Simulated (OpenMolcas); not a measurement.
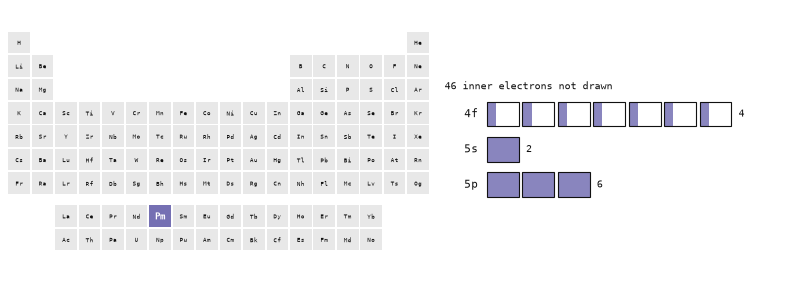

Figure 1. Left, the place of promethium in the periodic table; right, the outer shells of the leading configuration of the lowest level: a box for each of the 2l + 1 orbitals, shaded by the share of the shell that is filled, with the electron count at the right.

## Multiconfigurational calculation for Pm³⁺ (part 1 of 2)

Pm³⁺, among 4 point charges of −2 e at 2.67 Å, tetrahedron (Td), whose field is part of the energies. Computed at this level: state-averaged CASSCF, active space 4 electrons in the shell 4f, basis ANO-RCC-VTZP, DKH2 scalar Hamiltonian, spin-orbit coupling by RASSI with atomic mean-field integrals (OpenMolcas).

### The program's output (extracts)
```
--- SEWARD ---
Basis set label: PM.ANO-RCC...8S7P5D3F2G1H.

      Electronic valence basis set:
      ------------------
      Associated Effective Charge  61.000000 au
      Associated Actual Charge     61.000000 au
      Nuclear Model: Point charge

      Shell  nPrim  nBasis  Cartesian Spherical Contaminant
         s      25       8        X
         p      22       7        X
         d      15       5                 X
         f      11       3                 X
         g       4       2                 X
         h       2       1                 X
                  Relativistic Douglas-Kroll-Hess integrals:
                    - DKH order of Hamiltonian: 2
                    - DKH order of Properties : 0
                  Atomic mean-field integrals
--- RASSCF ---
Wave function specifications:
      -----------------------------

      Number of closed shell electrons          54
      Number of electrons in active shells       4
      Max number of holes in RAS1 space          0
      Max nr of electrons in RAS3 space          0
      Number of inactive orbitals               27
      Number of active orbitals                  7
      Number of secondary orbitals              70
      Spin quantum number                      2.0
      State symmetry                             1
Orbital specifications:
      -----------------------

      Symmetry species                           1
                                                 a
      Frozen orbitals                            0
      Inactive orbitals                         27
      Active orbitals                            7
      RAS1 orbitals                              0
      RAS2 orbitals                              7
      RAS3 orbitals                              0
      Secondary orbitals                        70
      Deleted orbitals                           0
      Number of basis functions                104
      Number of CSFs                            35
      Number of root(s) required                35
      Iter CI   SX   CI       RASSCF       Energy    max ROT     max BLB   max BLB  Level Ln srch  Step   QN
          iter iter root      energy       change     param      element    value   shift minimum  type update
 Nr of preliminary CI iterations:   1
      Total energies have been shifted. Add               -10000.00 au
        1   1   13    0   -15.44083106    0.00E+00  -9.93E-02   25  41 1 -2.85E-01*  0.12   0.00    SX    NO
        2   1   14    0   -15.55445741   -1.14E-01* -5.94E-02   23  51 1 -1.39E-01*  0.55   0.00    SX    NO
        3   1   14    0   -15.58398860   -2.95E-02* -2.66E-02   19  47 1  6.53E-02*  0.33   0.00    SX    NO
        4   1   13    0   -15.58959272   -5.60E-03* -1.70E-02   21  49 1 -3.59E-02*  0.44   0.00    SX    NO
        5   1   13    0   -15.59149615   -1.90E-03*  5.61E-03   20  48 1  1.99E-02*  0.38   0.65    QN   YES
        6   1   10    0   -15.59226072   -7.65E-04*  3.95E-04   27  47 1  1.43E-03*  0.40   1.02    QN   YES
        7   1   10    0   -15.59226415   -3.43E-06*  2.27E-04   27  47 1  6.97E-04*  0.40   1.57    LS   YES
        8   1   10    0   -15.59226468   -5.28E-07* -3.94E-04   15  37 1  3.44E-04*  0.40   1.00    QN   YES
        9   1    9    0   -15.59226497   -2.92E-07*  1.93E-04   15  37 1  8.02E-05   0.40   0.92    QN   YES
       10   1    8    0   -15.59226501   -4.12E-08* -2.95E-05   15  37 1 -3.62E-05   0.40   0.81    QN   YES
       11   1    7    0   -15.59226502   -4.96E-09   1.97E-05   27  40 1 -7.04E-06   0.40   1.04    QN   YES
      Convergence after 11 iterations
       12   1    7    0   -15.59226502   -2.24E-10   1.97E-05   29  36 1  2.86E-06   0.40   1.04    QN   YES
      Natural orbitals and occupation numbers for root  1
      sym 1:   0.521873   0.269538   0.295116   0.888418   0.554020   0.771869   0.699165
      Natural orbitals and occupation numbers for root  2
      sym 1:   0.776574   0.269538   0.893411   0.690931   0.300991   0.542857   0.525697
      Natural orbitals and occupation numbers for root  3
      sym 1:   0.616162   0.240928   0.401151   0.448181   0.958642   0.773209   0.561727
::    RASSCF root number  1 Total energy: -10015.66150858
::    RASSCF root number  2 Total energy: -10015.66150858
::    RASSCF root number  3 Total energy: -10015.66147079
::    RASSCF root number  4 Total energy: -10015.66147079
::    RASSCF root number  5 Total energy: -10015.66147079
::    RASSCF root number  6 Total energy: -10015.66128559
::    RASSCF root number  7 Total energy: -10015.66110815
::    RASSCF root number  8 Total energy: -10015.66110815
::    RASSCF root number  9 Total energy: -10015.66110815
::    RASSCF root number 10 Total energy: -10015.66102353
::    RASSCF root number 11 Total energy: -10015.66102353
::    RASSCF root number 12 Total energy: -10015.66102353
::    RASSCF root number 13 Total energy: -10015.66095437
::    RASSCF root number 14 Total energy: -10015.59247825
::    RASSCF root number 15 Total energy: -10015.59247825
::    RASSCF root number 16 Total energy: -10015.59247825
::    RASSCF root number 17 Total energy: -10015.59227568
::    RASSCF root number 18 Total energy: -10015.59221390
::    RASSCF root number 19 Total energy: -10015.59221390
::    RASSCF root number 20 Total energy: -10015.59221390
::    RASSCF root number 21 Total energy: -10015.59178025
::    RASSCF root number 22 Total energy: -10015.55337039
::    RASSCF root number 23 Total energy: -10015.55337039
::    RASSCF root number 24 Total energy: -10015.55337039
::    RASSCF root number 25 Total energy: -10015.55273126
::    RASSCF root number 26 Total energy: -10015.55273126
::    RASSCF root number 27 Total energy: -10015.55257748
::    RASSCF root number 28 Total energy: -10015.55257748
::    RASSCF root number 29 Total energy: -10015.55257748
::    RASSCF root number 30 Total energy: -10015.55235357
--- RASSCF ---
Wave function specifications:
      -----------------------------

      Number of closed shell electrons          54
      Number of electrons in active shells       4
      Max number of holes in RAS1 space          0
      Max nr of electrons in RAS3 space          0
      Number of inactive orbitals               27
      Number of active orbitals                  7
      Number of secondary orbitals              70
      Spin quantum number                      1.0
      State symmetry                             1
Orbital specifications:
      -----------------------

      Symmetry species                           1
                                                 a
      Frozen orbitals                            0
      Inactive orbitals                         27
      Active orbitals                            7
      RAS1 orbitals                              0
      RAS2 orbitals                              7
      RAS3 orbitals                              0
      Secondary orbitals                        70
      Deleted orbitals                           0
      Number of basis functions                104
      Number of CSFs                           210
      Number of root(s) required               162
      Iter CI   SX   CI       RASSCF       Energy    max ROT     max BLB   max BLB  Level Ln srch  Step   QN
          iter iter root      energy       change     param      element    value   shift minimum  type update
 Nr of preliminary CI iterations:   1
        1   1    0    0-10015.49839744    0.00E+00   0.00E+00   28  62 1 -6.80E-03*  0.00   0.00    SX    NO
      Natural orbitals and occupation numbers for root  1
      sym 1:   0.553150   0.596457   0.560635   0.563232   0.590798   0.569495   0.566232
      Natural orbitals and occupation numbers for root  2
      sym 1:   0.596531   0.570240   0.589287   0.553452   0.566783   0.560628   0.563078
      Natural orbitals and occupation numbers for root  3
      sym 1:   0.553636   0.566496   0.563666   0.596447   0.560494   0.589581   0.569681
::    RASSCF root number  1 Total energy: -10015.57898643
::    RASSCF root number  2 Total energy: -10015.57898643
::    RASSCF root number  3 Total energy: -10015.57898643
::    RASSCF root number  4 Total energy: -10015.57896714
::    RASSCF root number  5 Total energy: -10015.57896714
::    RASSCF root number  6 Total energy: -10015.57896703
::    RASSCF root number  7 Total energy: -10015.57896703
::    RASSCF root number  8 Total energy: -10015.57896703
::    RASSCF root number  9 Total energy: -10015.57896685
::    RASSCF root number 10 Total energy: -10015.57889029
::    RASSCF root number 11 Total energy: -10015.57889029
::    RASSCF root number 12 Total energy: -10015.57889029
::    RASSCF root number 13 Total energy: -10015.57888286
::    RASSCF root number 14 Total energy: -10015.57888286
::    RASSCF root number 15 Total energy: -10015.57888286
::    RASSCF root number 16 Total energy: -10015.55635968
::    RASSCF root number 17 Total energy: -10015.55635968
::    RASSCF root number 18 Total energy: -10015.55635968
::    RASSCF root number 19 Total energy: -10015.55616243
::    RASSCF root number 20 Total energy: -10015.55616243
::    RASSCF root number 21 Total energy: -10015.55616243
::    RASSCF root number 22 Total energy: -10015.55575950
::    RASSCF root number 23 Total energy: -10015.55575950
::    RASSCF root number 24 Total energy: -10015.55566547
::    RASSCF root number 25 Total energy: -10015.55566547
::    RASSCF root number 26 Total energy: -10015.55566547
::    RASSCF root number 27 Total energy: -10015.54760237
::    RASSCF root number 28 Total energy: -10015.54746599
::    RASSCF root number 29 Total energy: -10015.54746599
::    RASSCF root number 30 Total energy: -10015.54746599
--- RASSCF ---
Wave function specifications:
      -----------------------------

      Number of closed shell electrons          54
      Number of electrons in active shells       4
      Max number of holes in RAS1 space          0
      Max nr of electrons in RAS3 space          0
      Number of inactive orbitals               27
      Number of active orbitals                  7
      Number of secondary orbitals              70
      Spin quantum number                      0.0
      State symmetry                             1
Orbital specifications:
      -----------------------

      Symmetry species                           1
                                                 a
      Frozen orbitals                            0
      Inactive orbitals                         27
      Active orbitals                            7
      RAS1 orbitals                              0
      RAS2 orbitals                              7
      RAS3 orbitals                              0
      Secondary orbitals                        70
      Deleted orbitals                           0
      Number of basis functions                104
      Number of CSFs                           196
      Number of root(s) required               162
      Iter CI   SX   CI       RASSCF       Energy    max ROT     max BLB   max BLB  Level Ln srch  Step   QN
          iter iter root      energy       change     param      element    value   shift minimum  type update
 Nr of preliminary CI iterations:   1
        1   1    0    0-10015.42880802    0.00E+00   0.00E+00   28  62 1 -1.17E-02*  0.00   0.00    SX    NO
      Natural orbitals and occupation numbers for root  1
      sym 1:   0.707993   0.298545   0.266661   0.610974   0.485655   0.791536   0.838637
      Natural orbitals and occupation numbers for root  2
      sym 1:   0.850361   0.298018   0.767659   0.298545   0.422787   0.720007   0.642622
      Natural orbitals and occupation numbers for root  3
      sym 1:   0.710537   0.228048   0.287386   0.612118   0.529846   0.820363   0.811701
::    RASSCF root number  1 Total energy: -10015.52866821
::    RASSCF root number  2 Total energy: -10015.52866821
::    RASSCF root number  3 Total energy: -10015.52866512
::    RASSCF root number  4 Total energy: -10015.52866512
::    RASSCF root number  5 Total energy: -10015.52866512
::    RASSCF root number  6 Total energy: -10015.52863506
::    RASSCF root number  7 Total energy: -10015.52862999
::    RASSCF root number  8 Total energy: -10015.52862999
::    RASSCF root number  9 Total energy: -10015.52862999
::    RASSCF root number 10 Total energy: -10015.52861879
::    RASSCF root number 11 Total energy: -10015.52861879
::    RASSCF root number 12 Total energy: -10015.52861879
::    RASSCF root number 13 Total energy: -10015.52860773
::    RASSCF root number 14 Total energy: -10015.52860773
::    RASSCF root number 15 Total energy: -10015.52858643
::    RASSCF root number 16 Total energy: -10015.52858643
::    RASSCF root number 17 Total energy: -10015.52858643
::    RASSCF root number 18 Total energy: -10015.51370367
::    RASSCF root number 19 Total energy: -10015.51370367
::    RASSCF root number 20 Total energy: -10015.51370367
::    RASSCF root number 21 Total energy: -10015.51352093
::    RASSCF root number 22 Total energy: -10015.51352093
::    RASSCF root number 23 Total energy: -10015.50274641
::    RASSCF root number 24 Total energy: -10015.50242439
::    RASSCF root number 25 Total energy: -10015.50242439
::    RASSCF root number 26 Total energy: -10015.50242439
::    RASSCF root number 27 Total energy: -10015.50219305
::    RASSCF root number 28 Total energy: -10015.50219305
::    RASSCF root number 29 Total energy: -10015.50142865
::    RASSCF root number 30 Total energy: -10015.50142865
```

(Continued in part 2.) Outcome of the run: converged.

Time and hardware: the OpenMolcas run behind this needed 93 s of wall time on one thread (processor not recorded). Launch command: `OMP_NUM_THREADS=1 MOLCAS_MEM=2252 MOLCAS_PROJECT=a pymolcas a.inp > a.log`.
